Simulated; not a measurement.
# BH₇N₂Si: one molecule under many settings

Aim: run BH₇N₂Si under a spread of inputs, and see what each costs and gives.

Computed with an electronic-structure code, Gaussian basis. Level: the settings change from run to run.

## (1) The geometry

An earlier PBE0-D4 in a triple-zeta def2 set relaxation fixed the geometry.

SMILES `NB[SiH2]N`, 11 atoms, charge 0, spin multiplicity 1.

Atoms are counted from 1 here; the program's logs count them from 0.

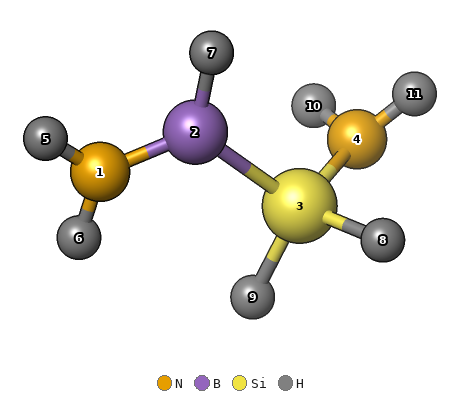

The structure; nitrogen amber, boron purple, silicon yellow, hydrogen grey; atoms are numbered from 1 in the order of the file.

## (2) LC-wPBE/def2-SVP

This run has atoms shaken by 0.03 Å.

File in.yaml:

```yaml
crystal:
  periodic: [false, false, false]
  atoms:
    - {symbol: N, position_ang: [-0.550221, 1.724317, 1.128538]}
    - {symbol: B, position_ang: [0.028725, 1.190636, -0.046781]}
    - {symbol: Si, position_ang: [0.552723, -0.808013, 0.022687]}
    - {symbol: N, position_ang: [-0.064759, -1.895009, -1.167341]}
    - {symbol: H, position_ang: [-0.755183, 2.748764, 1.099956]}
    - {symbol: H, position_ang: [-0.677472, 1.338607, 1.982268]}
    - {symbol: H, position_ang: [0.105756, 1.790428, -1.010215]}
    - {symbol: H, position_ang: [2.050432, -0.913350, -0.050589]}
    - {symbol: H, position_ang: [0.141837, -1.326356, 1.421180]}
    - {symbol: H, position_ang: [-1.061872, -1.919241, -1.279090]}
    - {symbol: H, position_ang: [0.328415, -1.966628, -2.041694]}
basis:
  gaussian: {orbitals: def2-SVP}
hamiltonian: {xc: {name: LC-wPBE}}
```

Command:

```
$ dft run in.yaml --threads 2 --pin off --events-out ev --progress --plain --max-ram 4352MiB
```

The log of the run:

```text
Functional definition: LC-wPBE
  name "LC-wPBE"
  cite "Vydrov & Scuseria, J. Chem. Phys. 125, 234109 (2006) doi:10.1063/1.2409292"
  cite "Heyd & Scuseria, J. Chem. Phys. 120, 7274 (2004) doi:10.1063/1.1668634"
  cite "Ernzerhof & Perdew, J. Chem. Phys. 109, 3313 (1998) doi:10.1063/1.476928"
  cite "Perdew, Burke & Ernzerhof, Phys. Rev. Lett. 77, 3865 (1996) doi:10.1103/PhysRevLett.77.3865"
  parent pbe
  parameter omega = 0.4/bohr
  exchange = pbe_x_sr(omega) + exact_x_lr(omega)
  correlation = pbe_c
1100 factors; their error is unknown
379 factors; integrals over basis functions are off by at most 2.0e-5 eV
mean field evaluation 1: about -11633.3246 eV, gradient 5.3e1 eV
mean field evaluation 2: about -11634.6054 eV, gradient 4.7e1 eV
mean field evaluation 4: about -11638.8773 eV, gradient 1.2e0 eV
mean field evaluation 8: about -11638.8801 eV, gradient 1.7e-2 eV
mean field evaluation 16: about -11638.8139 eV, gradient 2.9e-5 eV
mean field -11638.81386967 eV, -427.7185206391 hartree, gradient 2.9e-5 eV, S^2 0.000000; 0 other end points of the search recorded, 0 dependent functions left out
reference -11638.81386968 eV, -427.7185206394 hartree; 20, 20 occupied and 75, 75 virtual orbitals, 1100 factors
Total energy: -11638.81386968 eV, -427.7185206394 hartree
```

Wall time 1.2 s (2 threads of Arm Neoverse V2, shared host); peak memory 0.41 GiB.

## (3) LC-wPBE/def2-mTZVP

Options: unrestricted orbitals, coordinates scaled by 1.05, the search for lower states set to off.

File in.yaml:

```yaml
crystal:
  periodic: [false, false, false]
  atoms:
    - {symbol: N, position_ang: [-0.560327, 1.845955, 1.137146]}
    - {symbol: B, position_ang: [0.016617, 1.188812, -0.028313]}
    - {symbol: Si, position_ang: [0.589342, -0.853081, 0.067421]}
    - {symbol: N, position_ang: [-0.102396, -1.957594, -1.208244]}
    - {symbol: H, position_ang: [-0.857773, 2.861043, 1.149586]}
    - {symbol: H, position_ang: [-0.713583, 1.354780, 2.061372]}
    - {symbol: H, position_ang: [0.143180, 1.883528, -1.074386]}
    - {symbol: H, position_ang: [2.145745, -0.983754, -0.065878]}
    - {symbol: H, position_ang: [0.183286, -1.431509, 1.473410]}
    - {symbol: H, position_ang: [-1.152564, -1.989992, -1.338834]}
    - {symbol: H, position_ang: [0.377248, -1.977932, -2.151755]}
basis:
  gaussian: {orbitals: def2-mTZVP}
magnetization: {spin_polarized: true, initial_magnetization: 0}
hamiltonian: {xc: {name: LC-wPBE}}
scf: {lower_state_search: off}
output: {forces: true}
```

The command is unchanged.

The log of the run, shortened:

```text
Functional definition: LC-wPBE
  name "LC-wPBE"
  cite "Vydrov & Scuseria, J. Chem. Phys. 125, 234109 (2006) doi:10.1063/1.2409292"
  cite "Heyd & Scuseria, J. Chem. Phys. 120, 7274 (2004) doi:10.1063/1.1668634"
  cite "Ernzerhof & Perdew, J. Chem. Phys. 109, 3313 (1998) doi:10.1063/1.476928"
  cite "Perdew, Burke & Ernzerhof, Phys. Rev. Lett. 77, 3865 (1996) doi:10.1103/PhysRevLett.77.3865"
  parent pbe
[...]
972 factors; their error is unknown
373 factors; integrals over basis functions are off by at most 1.7e-5 eV
[...]
mean field -11645.06639736 eV, -427.9482967935 hartree, gradient 8.4e-6 eV, S^2 0.000000; 0 other end points of the search recorded, 0 dependent functions left out
[...]
reference -11645.06639737 eV, -427.9482967938 hartree; 20, 20 occupied and 80, 80 virtual orbitals, 972 factors
Total energy: -11645.06639737 eV, -427.9482967938 hartree
[...]
Atom 2 at     0.589342    -0.853081     0.067421 Å, force    -0.116860    -0.478701    -0.311541 eV/Å
Atom 3 at    -0.102396    -1.957594    -1.208244 Å, force    -0.281450     0.920511    -0.570901 eV/Å
Atom 4 at    -0.857773     2.861043     1.149586 Å, force     0.578351    -1.930348    -0.046476 eV/Å
Atom 5 at    -0.713583     1.354780     2.061372 Å, force     0.289717     0.932158    -1.754066 eV/Å
Atom 6 at     0.143180     1.883528    -1.074386 Å, force    -0.140686    -0.723249     1.138215 eV/Å
Atom 7 at     2.145745    -0.983754    -0.065878 Å, force    -1.306302     0.100115     0.082451 eV/Å
Atom 8 at     0.183286    -1.431509     1.473410 Å, force     0.312334     0.460500    -1.178817 eV/Å
Atom 9 at    -1.152564    -1.989992    -1.338834 Å, force     1.969204     0.132520     0.223291 eV/Å
Atom 10 at     0.377248    -1.977932    -2.151755 Å, force    -0.921657     0.113641     1.760254 eV/Å
Dipole moment:    -0.296978     0.413878     0.078593 e Å
Checks for a lower state left out: stability, starts, cluster_reference, orbital_swaps, neighbouring_geometries, increment
```

Wall time 1.8 s (2 threads of Arm Neoverse V2, shared host); peak memory 0.41 GiB.

Largest force 2.016 eV/Å, dipole 2.48 D, ⟨S²⟩ 0.000.

## (4) r2SCAN50/STO-3G

Set apart from the defaults: a grid of angular degree 47, D3(BJ) with three-body dispersion, the search for lower states set to full.

File in.yaml:

```yaml
crystal:
  periodic: [false, false, false]
  atoms:
    - {symbol: N, position_ang: [-0.533645, 1.758052, 1.082996]}
    - {symbol: B, position_ang: [0.015826, 1.132202, -0.026964]}
    - {symbol: Si, position_ang: [0.561278, -0.812458, 0.064211]}
    - {symbol: N, position_ang: [-0.097520, -1.864376, -1.150709]}
    - {symbol: H, position_ang: [-0.816927, 2.724803, 1.094844]}
    - {symbol: H, position_ang: [-0.679603, 1.290267, 1.963212]}
    - {symbol: H, position_ang: [0.136362, 1.793836, -1.023225]}
    - {symbol: H, position_ang: [2.043566, -0.936909, -0.062741]}
    - {symbol: H, position_ang: [0.174558, -1.363342, 1.403248]}
    - {symbol: H, position_ang: [-1.097680, -1.895231, -1.275080]}
    - {symbol: H, position_ang: [0.359284, -1.883745, -2.049291]}
basis:
  gaussian: {orbitals: STO-3G, final_grid: {core_spheres: 20, valence_spheres: 16, degree: 47}}
hamiltonian: {xc: {name: r2SCAN50}, dispersion: d3bjatm}
scf: {lower_state_search: full}
output: {forces: true}
```

The command is unchanged.

The log of the run, shortened:

```text
Functional definition: r2SCAN50
  name "r2SCAN50"
  cite "Bursch, Neugebauer, Ehlert & Grimme, J. Chem. Phys. 156, 134105 (2022) doi:10.1063/5.0086040"
  cite "Furness, Kaplan, Ning, Perdew & Sun, J. Phys. Chem. Lett. 11, 8208 (2020) doi:10.1021/acs.jpclett.0c02405"
  cite "Furness, Kaplan, Ning, Perdew & Sun, J. Phys. Chem. Lett. 11, 9248 (2020) doi:10.1021/acs.jpclett.0c03077"
  parent r2scan
[...]
394 factors; integrals over basis functions are off by at most 4.7e-5 eV
[...]
mean field -11506.98418059 eV, -422.8738689227 hartree, gradient 8.1e-6 eV, S^2 0.000000; 0 other end points of the search recorded, 0 dependent functions left out
[...]
reference -11506.98418461 eV, -422.8738690703 hartree; 20, 20 occupied and 11, 11 virtual orbitals, 394 factors
Total energy: -11507.05623815 eV, -422.8765169891 hartree
[...]
Atom 1 at     0.015826     1.132202    -0.026964 Å, force    -0.011568    -0.015391    -0.208684 eV/Å
Atom 2 at     0.561278    -0.812458     0.064211 Å, force     0.778242     0.449532     1.133303 eV/Å
Atom 3 at    -0.097520    -1.864376    -1.150709 Å, force     0.522062    -0.233241     0.983055 eV/Å
Atom 4 at    -0.816927     2.724803     1.094844 Å, force    -0.313637     0.974928     0.102896 eV/Å
Atom 5 at    -0.679603     1.290267     1.963212 Å, force    -0.197955    -0.362848     0.947215 eV/Å
Atom 6 at     0.136362     1.793836    -1.023225 Å, force    -0.117233    -0.649938     1.018188 eV/Å
Atom 7 at     2.043566    -0.936909    -0.062741 Å, force    -1.477710     0.135626     0.127315 eV/Å
Atom 8 at     0.174558    -1.363342     1.403248 Å, force     0.363739     0.542555    -1.398629 eV/Å
Atom 9 at    -1.097680    -1.895231    -1.275080 Å, force    -0.719818     0.106608    -0.168610 eV/Å
Atom 10 at     0.359284    -1.883745    -2.049291 Å, force     0.238192     0.126646    -0.692982 eV/Å
Dipole moment:    -0.254969     0.431930     0.180356 e Å
```

Run time: 1.6 s. Hardware: 2 threads of Arm Neoverse V2, shared host; peak memory 0.41 GiB.

Largest force 2.330 eV/Å, dipole 2.56 D.

## (5) CCSD/def2-TZVP

Set apart from the defaults: atoms shaken by 0.08 Å, correlated electrons set to all.

File in.yaml:

```yaml
crystal:
  periodic: [false, false, false]
  atoms:
    - {symbol: N, position_ang: [-0.587817, 1.893248, 0.996626]}
    - {symbol: B, position_ang: [0.037752, 1.167565, -0.034571]}
    - {symbol: Si, position_ang: [0.666516, -0.902548, 0.124981]}
    - {symbol: N, position_ang: [-0.147593, -1.967069, -1.166625]}
    - {symbol: H, position_ang: [-1.003954, 2.689648, 1.094716]}
    - {symbol: H, position_ang: [-0.609470, 1.154258, 2.204002]}
    - {symbol: H, position_ang: [0.111984, 1.937775, -1.223948]}
    - {symbol: H, position_ang: [2.099398, -1.038265, -0.005067]}
    - {symbol: H, position_ang: [0.044712, -1.236480, 1.465349]}
    - {symbol: H, position_ang: [-0.980631, -1.953293, -1.209817]}
    - {symbol: H, position_ang: [0.263873, -1.802759, -2.048900]}
basis:
  gaussian: {orbitals: def2-TZVP}
hamiltonian: {xc: {name: HF}}
correlation: {method: ccsd, electrons: all}
```

Launched as before.

The log of the run, shortened:

```text
Functional definition: HF
  name "HF"
  cite "Fock, Z. Phys. 61, 126 (1930) doi:10.1007/BF01340294"
  parent pbe
[...]
1166 factors; integrals over basis functions are off by at most 1.1e-3 eV
[...]
mean field -11607.24079620 eV, -426.5582315900 hartree, gradient 4.1e-6 eV, S^2 0.000000; 0 other end points of the search recorded, 0 dependent functions left out
reference -11607.24079620 eV, -426.5582315900 hartree; 20, 20 occupied and 152, 152 virtual orbitals, 1166 factors
second order -21.81749919 eV of doubles, -0.00000000 eV of singles
cycle   1  -22.56703955 eV  change   -7.5e-1 eV  update   1.0e-1
[...]
cycle  10  -23.23499991 eV  change    7.0e-6 eV  update   2.4e-5
Total energy: -11630.47579611 eV, -427.4121020873 hartree
```

Wall time 35 s (2 threads of Arm Neoverse V2, shared host); peak memory 2.1 GiB.

T1 0.012.

## (6) CAM-B3LYP/aug-cc-pVDZ

This run has atoms shaken by 0.03 Å, finite nuclei, D3(BJ) dispersion, the search for lower states set to light.

File in.yaml:

```yaml
crystal:
  periodic: [false, false, false]
  atoms:
    - {symbol: N, position_ang: [-0.505492, 1.752415, 1.071956]}
    - {symbol: B, position_ang: [-0.000042, 1.168869, -0.023559]}
    - {symbol: Si, position_ang: [0.553682, -0.795733, 0.040822]}
    - {symbol: N, position_ang: [-0.073614, -1.833710, -1.104187]}
    - {symbol: H, position_ang: [-0.833121, 2.723611, 1.089663]}
    - {symbol: H, position_ang: [-0.721622, 1.312779, 1.975684]}
    - {symbol: H, position_ang: [0.111963, 1.810616, -1.041049]}
    - {symbol: H, position_ang: [2.074734, -0.923761, -0.087022]}
    - {symbol: H, position_ang: [0.155225, -1.349633, 1.421167]}
    - {symbol: H, position_ang: [-1.068678, -1.922940, -1.276548]}
    - {symbol: H, position_ang: [0.368273, -1.894473, -1.992324]}
basis:
  gaussian: {orbitals: aug-cc-pVDZ, nuclear_model: gaussian}
hamiltonian: {xc: {name: CAM-B3LYP}, dispersion: d3bj}
scf: {lower_state_search: light}
output: {forces: true}
```

Launched as before.

The log of the run, shortened:

```text
Functional definition: CAM-B3LYP
  name "CAM-B3LYP"
  cite "Yanai, Tew & Handy, Chem. Phys. Lett. 393, 51 (2004) doi:10.1016/j.cplett.2004.06.011"
  cite "Iikura, Tsuneda, Yanai & Hirao, J. Chem. Phys. 115, 3540 (2001) doi:10.1063/1.1383587"
  cite "Becke, Phys. Rev. A 38, 3098 (1988) doi:10.1103/PhysRevA.38.3098"
  cite "Lee, Yang & Parr, Phys. Rev. B 37, 785 (1988) doi:10.1103/PhysRevB.37.785"
  cite "Vosko, Wilk & Nusair, Can. J. Phys. 58, 1200 (1980) doi:10.1139/p80-159"
[...]
  # Exact exchange under (alpha + beta erf(omega r))/r, Becke's under what is left of 1/r.
[...]
1551 factors; integrals over basis functions are off by at most 9.3e-4 eV
723 factors; integrals over basis functions are off by at most 6.5e-6 eV
[...]
mean field -11647.78218924 eV, -428.0481003042 hartree, gradient 6.9e-5 eV, S^2 0.000000; 0 other end points of the search recorded, 0 dependent functions left out
[...]
Atom 1 at    -0.000042     1.168869    -0.023559 Å, force     1.024401    -1.525880    -1.893652 eV/Å
Atom 2 at     0.553682    -0.795733     0.040822 Å, force     1.292052     1.593738     2.444521 eV/Å
Atom 3 at    -0.073614    -1.833710    -1.104187 Å, force    -1.598096    -1.638476    -1.635872 eV/Å
Atom 4 at    -0.833121     2.723611     1.089663 Å, force     0.264186    -0.422380    -0.153503 eV/Å
Atom 5 at    -0.721622     1.312779     1.975684 Å, force     0.386898    -0.060595    -0.705218 eV/Å
Atom 6 at     0.111963     1.810616    -1.041049 Å, force    -0.030505     0.092294     0.133112 eV/Å
Atom 7 at     2.074734    -0.923761    -0.087022 Å, force    -0.524205     0.057164     0.056091 eV/Å
Atom 8 at     0.155225    -1.349633     1.421167 Å, force     0.174698     0.221472    -0.410329 eV/Å
Atom 9 at    -1.068678    -1.922940    -1.276548 Å, force    -0.010452     0.034671     0.308882 eV/Å
Atom 10 at     0.368273    -1.894473    -1.992324 Å, force     0.611849    -0.112597    -0.743810 eV/Å
Dipole moment:    -0.369703     0.342087     0.033231 e Å
```

It took 4.7 s on 2 threads of Arm Neoverse V2, shared host; peak memory 0.52 GiB.

Largest force 3.520 eV/Å, dipole 2.42 D.

[end of part 1 of 2]
